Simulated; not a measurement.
# C5H14OSi: a spread of methods and bases

How do the results and run time of C5H14OSi respond when the settings are drawn wide?

The runs use an electronic-structure code, Gaussian basis; the settings change from run to run.

1 further run of the same task is left out (it didn't finish). Runs told in other sessions of the task aren't counted.

## Step 1: The molecule

The structure was relaxed beforehand with PBE0-D4 in a triple-zeta def2 set.

SMILES `CCO[Si](C)(C)C`, 21 atoms, charge 0, spin multiplicity 1.

Atoms are counted from 1 here; the program's logs count them from 0.

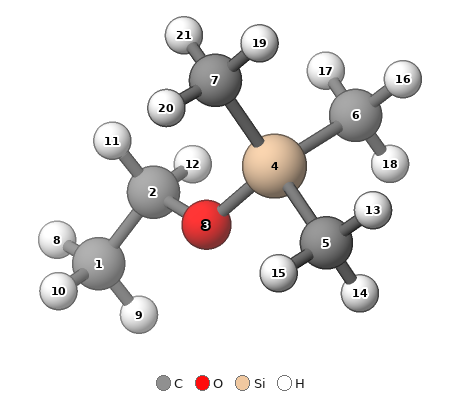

The geometry (carbon grey, oxygen red, silicon light orange, hydrogen white); atoms are numbered from 1 in the order of the file.

## Step 2: PBE0-DH/def2-mTZVPP

This run has the search for lower states set to off.

File in.yaml:

```yaml
crystal:
  periodic: [false, false, false]
  atoms:
    - {symbol: C, position_ang: [0.874888, -2.721209, -1.256028]}
    - {symbol: C, position_ang: [0.645814, -1.700890, -0.167712]}
    - {symbol: O, position_ang: [0.060105, -0.546648, -0.723066]}
    - {symbol: Si, position_ang: [-0.316980, 0.814335, 0.139215]}
    - {symbol: C, position_ang: [-1.063750, 1.982154, -1.103000]}
    - {symbol: C, position_ang: [-1.540062, 0.402190, 1.493677]}
    - {symbol: C, position_ang: [1.228230, 1.543733, 0.901287]}
    - {symbol: H, position_ang: [1.327772, -3.626711, -0.844610]}
    - {symbol: H, position_ang: [-0.070641, -2.990551, -1.731001]}
    - {symbol: H, position_ang: [1.539262, -2.317998, -2.022972]}
    - {symbol: H, position_ang: [1.600492, -1.449676, 0.315476]}
    - {symbol: H, position_ang: [-0.007574, -2.122808, 0.608721]}
    - {symbol: H, position_ang: [-1.349669, 2.926442, -0.631905]}
    - {symbol: H, position_ang: [-1.956756, 1.546542, -1.557686]}
    - {symbol: H, position_ang: [-0.353176, 2.204332, -1.902814]}
    - {symbol: H, position_ang: [-1.835208, 1.305557, 2.035103]}
    - {symbol: H, position_ang: [-1.117074, -0.292868, 2.224132]}
    - {symbol: H, position_ang: [-2.444952, -0.051645, 1.081191]}
    - {symbol: H, position_ang: [0.996056, 2.472492, 1.430277]}
    - {symbol: H, position_ang: [1.973661, 1.772043, 0.135054]}
    - {symbol: H, position_ang: [1.685161, 0.861983, 1.623761]}
basis:
  gaussian: {orbitals: def2-mTZVPP}
hamiltonian: {xc: {name: PBE0-DH}}
scf: {lower_state_search: off}
output: {forces: true}
```

On the command line:

```console
> dft run in.yaml --threads 2 --pin off --events-out ev --progress --plain --max-ram 32768MiB --backend cpu
```

Output, shortened:

```text
Functional definition: PBE0-DH
  name "PBE0-DH"
  cite "Brémond & Adamo, J. Chem. Phys. 135, 024106 (2011) doi:10.1063/1.3604569"
  cite "Perdew, Burke & Ernzerhof, Phys. Rev. Lett. 77, 3865 (1996) doi:10.1103/PhysRevLett.77.3865"
[...]
2021 factors; integrals over basis functions are off by at most 1.1e-3 eV
[...]
mean field -15325.64793356 eV, -563.2071734610 hartree, gradient 4.8e-6 eV, S^2 0.000000; 0 other end points of the search recorded, 0 dependent functions left out
11 core orbitals not correlated: weight in the atoms' cores, before any rotation towards them, 1.000 or more for the frozen orbitals, at most 0.000 for the correlated occupied ones
reference -15325.64795736 eV, -563.2071743356 hartree; 22, 22 occupied and 183, 183 virtual orbitals, 2021 factors
second order -35.87461242 eV of doubles, -0.00000000 eV of singles
[...]
Total energy: -15330.13228391 eV, -563.3719702968 hartree
Atom 0 at     0.874888    -2.721209    -1.256028 Å, force    -0.000849    -0.028158    -0.068492 eV/Å
Atom 1 at     0.645814    -1.700890    -0.167712 Å, force     0.034507    -0.035471     0.110344 eV/Å
Atom 2 at     0.060105    -0.546648    -0.723066 Å, force     0.033768    -0.072277     0.017156 eV/Å
Atom 3 at    -0.316980     0.814335     0.139215 Å, force    -0.001884     0.006975     0.004964 eV/Å
Atom 4 at    -1.063750     1.982154    -1.103000 Å, force    -0.040129     0.064373    -0.065177 eV/Å
[...]
Atom 6 at     1.228230     1.543733     0.901287 Å, force     0.079549     0.041514     0.041194 eV/Å
Atom 7 at     1.327772    -3.626711    -0.844610 Å, force    -0.046970     0.097472    -0.033983 eV/Å
Atom 8 at    -0.070641    -2.990551    -1.731001 Å, force     0.101583     0.036274     0.059025 eV/Å
Atom 9 at     1.539262    -2.317998    -2.022972 Å, force    -0.074172    -0.037292     0.090673 eV/Å
Atom 10 at     1.600492    -1.449676     0.315476 Å, force    -0.112552    -0.016241    -0.071990 eV/Å
Atom 11 at    -0.007574    -2.122808     0.608721 Å, force     0.063958     0.057441    -0.103701 eV/Å
Atom 12 at    -1.349669     2.926442    -0.631905 Å, force     0.026612    -0.089115    -0.046052 eV/Å
Atom 13 at    -1.956756     1.546542    -1.557686 Å, force     0.087506     0.041781     0.043362 eV/Å
Atom 14 at    -0.353176     2.204332    -1.902814 Å, force    -0.069632    -0.022533     0.077165 eV/Å
Atom 15 at    -1.835208     1.305557     2.035103 Å, force     0.027227    -0.086598    -0.050208 eV/Å
Atom 16 at    -1.117074    -0.292868     2.224132 Å, force    -0.040821     0.065871    -0.069477 eV/Å
Atom 17 at    -2.444952    -0.051645     1.081191 Å, force     0.088063     0.041021     0.038665 eV/Å
Atom 18 at     0.996056     2.472492     1.430277 Å, force     0.023467    -0.087841    -0.049606 eV/Å
Atom 19 at     1.973661     1.772043     0.135054 Å, force    -0.070856    -0.024610     0.072881 eV/Å
Atom 20 at     1.685161     0.861983     1.623761 Å, force    -0.042965     0.065321    -0.068728 eV/Å
Dipole moment:     0.052894    -0.029926     0.195633 e Å
Checks for a lower state left out: starts, cluster_reference, orbital_swaps, neighbouring_geometries, increment
```

Run time: 24 s. Hardware: 2 threads of AMD EPYC 7R13, shared host.

Largest force 0.135 eV/Å, dipole 0.98 D.

## Step 3: wB97X-V/STO-3G

Set apart from the defaults: atoms shaken by 0.08 Å.

File in.yaml:

```yaml
crystal:
  periodic: [false, false, false]
  atoms:
    - {symbol: C, position_ang: [1.002291, -2.801924, -1.168057]}
    - {symbol: C, position_ang: [0.654592, -1.850188, -0.161295]}
    - {symbol: O, position_ang: [-0.023179, -0.560472, -0.826590]}
    - {symbol: Si, position_ang: [-0.338168, 0.731252, -0.053930]}
    - {symbol: C, position_ang: [-1.146728, 1.980513, -1.205762]}
    - {symbol: C, position_ang: [-1.626757, 0.292749, 1.518378]}
    - {symbol: C, position_ang: [1.112276, 1.433052, 0.858188]}
    - {symbol: H, position_ang: [1.244616, -3.819087, -0.846308]}
    - {symbol: H, position_ang: [0.019866, -3.053653, -1.620317]}
    - {symbol: H, position_ang: [1.461556, -2.328665, -1.859747]}
    - {symbol: H, position_ang: [1.613837, -1.498254, 0.391551]}
    - {symbol: H, position_ang: [0.087860, -2.072271, 0.689459]}
    - {symbol: H, position_ang: [-1.505862, 3.096914, -0.489702]}
    - {symbol: H, position_ang: [-1.821374, 1.560977, -1.589797]}
    - {symbol: H, position_ang: [-0.358608, 2.196345, -1.883315]}
    - {symbol: H, position_ang: [-1.920069, 1.185486, 2.089073]}
    - {symbol: H, position_ang: [-1.030385, -0.385818, 2.184902]}
    - {symbol: H, position_ang: [-2.494679, -0.127196, 1.222405]}
    - {symbol: H, position_ang: [0.931530, 2.533715, 1.518829]}
    - {symbol: H, position_ang: [1.930131, 1.880880, 0.179120]}
    - {symbol: H, position_ang: [1.641244, 0.996694, 1.631786]}
basis:
  gaussian: {orbitals: STO-3G}
hamiltonian: {xc: {name: wB97X-V}}
output: {forces: true}
```

The command is unchanged.

Output:

```text
Functional definition: wB97X-V
  name "wB97X-V"
  cite "Mardirossian & Head-Gordon, Phys. Chem. Chem. Phys. 16, 9904 (2014) doi:10.1039/C3CP54374A"
  cite "Becke, J. Chem. Phys. 107, 8554 (1997) doi:10.1063/1.475007"
  cite "Vydrov & Van Voorhis, J. Chem. Phys. 133, 244103 (2010) doi:10.1063/1.3521275"
  parameter omega = 0.3/bohr
  parameter cx = 0.167
  parameter cx1 = 0.603
  parameter cx2 = 1.194
  parameter css0 = 0.556
  parameter css1 = -0.257
  parameter cos0 = 1.219
  parameter cos1 = -1.850
  parameter b = 6.0
  parameter c = 0.01
  exchange = spin_sum(e_x_unif_sr(omega)*poly(b97_u_x, 1 - cx, cx1, cx2)) + cx*exact_x_sr(omega) + exact_x_lr(omega)
  correlation = spin_sum(e_c_pw_same_spin*poly(b97_u_same, css0, css1))
      + integral(e_c_pw_opposite_spin*poly(b97_u_opposite, cos0, cos1)) + vv10(b, c)
718 factors; integrals over basis functions are off by at most 3.9e-5 eV
299 factors; integrals over basis functions are off by at most 2.1e-6 eV
mean field evaluation 1: about -15145.5595 eV, gradient 2.5e1 eV
mean field evaluation 2: about -15146.8569 eV, gradient 1.8e1 eV
mean field evaluation 4: about -15147.6820 eV, gradient 7.3e-1 eV
mean field evaluation 8: about -15147.5419 eV, gradient 1.9e-2 eV
mean field -15147.54186224 eV, -556.6618960646 hartree, gradient 1.7e-5 eV, S^2 0.000000; 0 other end points of the search recorded, 0 dependent functions left out
the calculation of the forces begins
reference -15147.54186054 eV, -556.6618960023 hartree; 33, 33 occupied and 20, 20 virtual orbitals, 718 factors
Total energy: -15147.54186054 eV, -556.6618960023 hartree
Atom 0 at     1.002291    -2.801924    -1.168057 Å, force    -7.384309    -7.002398     2.252683 eV/Å
Atom 1 at     0.654592    -1.850188    -0.161295 Å, force     1.806341     9.014127     2.670022 eV/Å
Atom 2 at    -0.023179    -0.560472    -0.826590 Å, force     3.032786    -9.049404    -3.080755 eV/Å
Atom 3 at    -0.338168     0.731252    -0.053930 Å, force    -4.050092     4.404242     7.751002 eV/Å
Atom 4 at    -1.146728     1.980513    -1.205762 Å, force    11.185838    10.411665    11.558815 eV/Å
Atom 5 at    -1.626757     0.292749     1.518378 Å, force     6.160928     2.341087    -0.526937 eV/Å
Atom 6 at     1.112276     1.433052     0.858188 Å, force     1.177241     8.609040    -0.111185 eV/Å
Atom 7 at     1.244616    -3.819087    -0.846308 Å, force     1.589636     0.459755     0.297068 eV/Å
Atom 8 at     0.019866    -3.053653    -1.620317 Å, force     0.175972     0.236170    -0.463463 eV/Å
Atom 9 at     1.461556    -2.328665    -1.859747 Å, force     5.326037     3.225312    -6.184894 eV/Å
Atom 10 at     1.613837    -1.498254     0.391551 Å, force    -1.066594    -0.063938    -1.262114 eV/Å
Atom 11 at     0.087860    -2.072271     0.689459 Å, force    -2.394316    -1.739262     1.582788 eV/Å
Atom 12 at    -1.505862     3.096914    -0.489702 Å, force     1.533261    -5.135042    -3.486304 eV/Å
Atom 13 at    -1.821374     1.560977    -1.589797 Å, force   -12.756397    -6.777480    -7.279603 eV/Å
Atom 14 at    -0.358608     2.196345    -1.883315 Å, force     0.535938     1.085247    -1.361238 eV/Å
Atom 15 at    -1.920069     1.185486     2.089073 Å, force     0.501053     0.011639    -0.081067 eV/Å
Atom 16 at    -1.030385    -0.385818     2.184902 Å, force    -0.991337     0.541962    -0.440416 eV/Å
Atom 17 at    -2.494679    -0.127196     1.222405 Å, force    -3.671429    -2.394844    -1.434444 eV/Å
Atom 18 at     0.931530     2.533715     1.518829 Å, force    -0.577099    -4.013171    -2.792398 eV/Å
Atom 19 at     1.930131     1.880880     0.179120 Å, force    -1.313525    -1.361026     0.614507 eV/Å
Atom 20 at     1.641244     0.996694     1.631786 Å, force     1.180067    -2.803681     1.777931 eV/Å
Dipole moment:     0.177260    -0.183320    -0.042999 e Å
```

It took 7 s on 2 threads of AMD EPYC 7R13, shared host.

Largest force 19.161 eV/Å, dipole 1.24 D.

## Step 4: B3LYP5/cc-pVTZ

File in.yaml:

```yaml
crystal:
  periodic: [false, false, false]
  atoms:
    - {symbol: C, position_ang: [0.874888, -2.721209, -1.256028]}
    - {symbol: C, position_ang: [0.645814, -1.700890, -0.167712]}
    - {symbol: O, position_ang: [0.060105, -0.546648, -0.723066]}
    - {symbol: Si, position_ang: [-0.316980, 0.814335, 0.139215]}
    - {symbol: C, position_ang: [-1.063750, 1.982154, -1.103000]}
    - {symbol: C, position_ang: [-1.540062, 0.402190, 1.493677]}
    - {symbol: C, position_ang: [1.228230, 1.543733, 0.901287]}
    - {symbol: H, position_ang: [1.327772, -3.626711, -0.844610]}
    - {symbol: H, position_ang: [-0.070641, -2.990551, -1.731001]}
    - {symbol: H, position_ang: [1.539262, -2.317998, -2.022972]}
    - {symbol: H, position_ang: [1.600492, -1.449676, 0.315476]}
    - {symbol: H, position_ang: [-0.007574, -2.122808, 0.608721]}
    - {symbol: H, position_ang: [-1.349669, 2.926442, -0.631905]}
    - {symbol: H, position_ang: [-1.956756, 1.546542, -1.557686]}
    - {symbol: H, position_ang: [-0.353176, 2.204332, -1.902814]}
    - {symbol: H, position_ang: [-1.835208, 1.305557, 2.035103]}
    - {symbol: H, position_ang: [-1.117074, -0.292868, 2.224132]}
    - {symbol: H, position_ang: [-2.444952, -0.051645, 1.081191]}
    - {symbol: H, position_ang: [0.996056, 2.472492, 1.430277]}
    - {symbol: H, position_ang: [1.973661, 1.772043, 0.135054]}
    - {symbol: H, position_ang: [1.685161, 0.861983, 1.623761]}
basis:
  gaussian: {orbitals: cc-pVTZ}
hamiltonian: {xc: {name: B3LYP5}}
```

On the command line:

```console
> dft run in.yaml --threads 2 --pin off --events-out ev --progress --plain --max-ram 32768MiB --backend cuda --devices 0, --max-vram 18GiB
```

Output, shortened:

```text
Functional definition: B3LYP5
  name "B3LYP5"
  cite "Stephens, Devlin, Chabalowski & Frisch, J. Phys. Chem. 98, 11623 (1994) doi:10.1021/j100096a001"
  cite "Becke, Phys. Rev. A 38, 3098 (1988) doi:10.1103/PhysRevA.38.3098"
  cite "Lee, Yang & Parr, Phys. Rev. B 37, 785 (1988) doi:10.1103/PhysRevB.37.785"
  cite "Vosko, Wilk & Nusair, Can. J. Phys. 58, 1200 (1980) doi:10.1139/p80-159"
[...]
2111 factors; their error is unknown
[...]
mean field -15337.91143654 eV, -563.6578488830 hartree, gradient 5.8e-5 eV, S^2 0.000000; 0 other end points of the search recorded, 0 dependent functions left out
reference -15337.91180300 eV, -563.6578623502 hartree; 33, 33 occupied and 377, 377 virtual orbitals, 2111 factors
Total energy: -15337.91180300 eV, -563.6578623502 hartree
```

Wall time 5.5 s (1 × H100 (card shared with other runs) with 2 threads of AMD EPYC 7R13, shared host).

## Step 5: r2SCANh/pcseg-2

Options: D3(BJ) with three-body dispersion.

Edit in.yaml of step 4 so:

```diff
@@ -25,3 +25,3 @@
 basis:
-  gaussian: {orbitals: cc-pVTZ}
-hamiltonian: {xc: {name: B3LYP5}}
+  gaussian: {orbitals: pcseg-2}
+hamiltonian: {xc: {name: r2SCANh}, dispersion: d3bjatm}
```

Launched as before.

Output, shortened:

```text
Functional definition: r2SCANh
  name "r2SCANh"
  cite "Bursch, Neugebauer, Ehlert & Grimme, J. Chem. Phys. 156, 134105 (2022) doi:10.1063/5.0086040"
  cite "Furness, Kaplan, Ning, Perdew & Sun, J. Phys. Chem. Lett. 11, 8208 (2020) doi:10.1021/acs.jpclett.0c02405"
  cite "Furness, Kaplan, Ning, Perdew & Sun, J. Phys. Chem. Lett. 11, 9248 (2020) doi:10.1021/acs.jpclett.0c03077"
  parent r2scan
[...]
1940 factors; their error is unknown
[...]
mean field -15338.38929783 eV, -563.6754099616 hartree, gradient 1.4e-5 eV, S^2 0.000000; 0 other end points of the search recorded, 0 dependent functions left out
reference -15338.38931844 eV, -563.6754107190 hartree; 33, 33 occupied and 377, 377 virtual orbitals, 1940 factors
Total energy: -15338.54200654 eV, -563.6810219030 hartree
```

Run time: 7 s. Hardware: 1 × H100 (card shared with other runs) with 2 threads of AMD EPYC 7R13, shared host.

## Step 6: HSE06/ANO-RCC-VTZP

Options: multiplicity 3, atoms shaken by 0.08 Å, relativity set to none, the search for lower states set to full.

File in.yaml:

```yaml
crystal:
  periodic: [false, false, false]
  atoms:
    - {symbol: C, position_ang: [1.046687, -2.754984, -1.242270]}
    - {symbol: C, position_ang: [0.675190, -1.683840, -0.142748]}
    - {symbol: O, position_ang: [0.125428, -0.643093, -0.891997]}
    - {symbol: Si, position_ang: [-0.425412, 0.723035, 0.055985]}
    - {symbol: C, position_ang: [-1.071342, 1.991379, -1.034126]}
    - {symbol: C, position_ang: [-1.420678, 0.354001, 1.645081]}
    - {symbol: C, position_ang: [1.310520, 1.630816, 0.783042]}
    - {symbol: H, position_ang: [1.350862, -3.540953, -0.786263]}
    - {symbol: H, position_ang: [-0.049608, -2.901122, -1.687245]}
    - {symbol: H, position_ang: [1.618142, -2.252491, -2.031204]}
    - {symbol: H, position_ang: [1.664229, -1.429455, 0.304083]}
    - {symbol: H, position_ang: [-0.063218, -2.102059, 0.533229]}
    - {symbol: H, position_ang: [-1.570612, 2.972659, -0.699182]}
    - {symbol: H, position_ang: [-2.067691, 1.497738, -1.616693]}
    - {symbol: H, position_ang: [-0.313549, 2.278249, -2.015461]}
    - {symbol: H, position_ang: [-1.728763, 1.342912, 2.034500]}
    - {symbol: H, position_ang: [-1.125894, -0.112265, 2.328736]}
    - {symbol: H, position_ang: [-2.463938, -0.013438, 1.113464]}
    - {symbol: H, position_ang: [0.991509, 2.411041, 1.484754]}
    - {symbol: H, position_ang: [1.812127, 1.578512, 0.131897]}
    - {symbol: H, position_ang: [1.599763, 1.000979, 1.536957]}
basis:
  gaussian: {orbitals: ANO-RCC-VTZP}
magnetization: {spin_polarized: true, initial_magnetization: 2}
hamiltonian: {xc: {name: HSE06}, pseudopotentials: {relativity: none}}
scf: {lower_state_search: full}
```

Launched as before.

Output, shortened:

```text
Functional definition: HSE06
  name "HSE06"
  cite "Heyd, Scuseria & Ernzerhof, J. Chem. Phys. 118, 8207 (2003) doi:10.1063/1.1564060"
  cite "Krukau, Vydrov, Izmaylov & Scuseria, J. Chem. Phys. 125, 224106 (2006) doi:10.1063/1.2404663"
  cite "Heyd & Scuseria, J. Chem. Phys. 120, 7274 (2004) doi:10.1063/1.1668634"
  cite "Ernzerhof & Perdew, J. Chem. Phys. 109, 3313 (1998) doi:10.1063/1.476928"
  cite "Perdew, Burke & Ernzerhof, Phys. Rev. Lett. 77, 3865 (1996) doi:10.1103/PhysRevLett.77.3865"
  parent pbe
[...]
  # The whole range is PBE's own exchange, as in plane waves. The composition of these papers is wPBEh.
[...]
2520 factors; their error is unknown
206 factors; integrals over basis functions are off by at most 6.7e-7 eV
[...]
mean field -15315.05895712 eV, -562.8180357543 hartree, gradient 2.1e-5 eV, S^2 2.007045; 14 other end points of the search recorded, 0 dependent functions left out
reference -15315.05904515 eV, -562.8180389895 hartree; 34, 32 occupied and 376, 378 virtual orbitals, 2520 factors
WARN: the results are in doubt because the basis set is contracted for relativity, which is off
Total energy: -15315.05904515 eV, -562.8180389895 hartree
In doubt: the basis set is contracted for relativity, which is off
```

It took 56 s on 1 × H100 (card shared with other runs) with 2 threads of AMD EPYC 7R13, shared host; peak host memory 1.3 GiB.

⟨S²⟩ 2.007. The log holds a warning on this run.

## Step 7: PBE/def2-TZVPD

Set apart from the defaults: atoms shaken by 0.08 Å, relativity set to scalar.

File in.yaml:

```yaml
crystal:
  periodic: [false, false, false]
  atoms:
    - {symbol: C, position_ang: [0.943521, -2.718407, -1.233740]}
    - {symbol: C, position_ang: [0.805450, -1.556307, -0.115947]}
    - {symbol: O, position_ang: [0.103463, -0.670376, -0.787063]}
    - {symbol: Si, position_ang: [-0.172008, 0.772148, 0.107885]}
    - {symbol: C, position_ang: [-1.173673, 1.923486, -1.193364]}
    - {symbol: C, position_ang: [-1.355514, 0.491304, 1.627975]}
    - {symbol: C, position_ang: [1.310985, 1.491689, 0.924634]}
    - {symbol: H, position_ang: [1.364127, -3.663232, -0.808746]}
    - {symbol: H, position_ang: [-0.072842, -2.999003, -1.831265]}
    - {symbol: H, position_ang: [1.523649, -2.316800, -2.088660]}
    - {symbol: H, position_ang: [1.658891, -1.382447, 0.391897]}
    - {symbol: H, position_ang: [-0.033830, -2.035951, 0.475456]}
    - {symbol: H, position_ang: [-1.299779, 2.801582, -0.543275]}
    - {symbol: H, position_ang: [-1.921096, 1.486745, -1.520495]}
    - {symbol: H, position_ang: [-0.439998, 2.100889, -1.841738]}
    - {symbol: H, position_ang: [-1.655317, 1.364724, 2.059590]}
    - {symbol: H, position_ang: [-1.171775, -0.275577, 2.223927]}
    - {symbol: H, position_ang: [-2.504003, -0.233946, 1.052138]}
    - {symbol: H, position_ang: [1.070543, 2.429894, 1.399564]}
    - {symbol: H, position_ang: [1.982392, 1.710412, -0.006088]}
    - {symbol: H, position_ang: [1.629453, 0.904108, 1.750720]}
basis:
  gaussian: {orbitals: def2-TZVPD}
hamiltonian: {xc: {name: PBE}, pseudopotentials: {relativity: scalar}}
```

Same command.

Output:

```text
Functional definition: PBE
  name "PBE"
  cite "Perdew, Burke & Ernzerhof, Phys. Rev. Lett. 77, 3865 (1996) doi:10.1103/PhysRevLett.77.3865"
  parent pbe
  parameter kappa = 0.804
  parameter beta = 0.06672455060314922
  exchange = pbe_x(kappa = kappa, mu = beta*pi^2/3)
  correlation = pbe_c(beta = beta)
2043 factors; their error is unknown
mean field evaluation 1: about -15308.2067 eV, gradient 1.3e2 eV
mean field evaluation 2: about -15243.0685 eV, gradient 1.9e2 eV
mean field evaluation 4: about -15341.9057 eV, gradient 2.4e1 eV
mean field evaluation 8: about -15342.9859 eV, gradient 2.2e-1 eV
mean field evaluation 16: about -15342.9166 eV, gradient 2.0e-3 eV
mean field -15342.91664086 eV, -563.8417867492 hartree, gradient 2.3e-5 eV, S^2 0.000000; 0 other end points of the search recorded, 0 dependent functions left out
reference -15342.91671097 eV, -563.8417893257 hartree; 33, 33 occupied and 361, 361 virtual orbitals, 2043 factors
Total energy: -15342.91671097 eV, -563.8417893257 hartree
Relativity: scalar
```

Run time: 9 s. Hardware: 1 × H100 (card shared with other runs) with 2 threads of AMD EPYC 7R13, shared host.

[end of part 1 of 2]
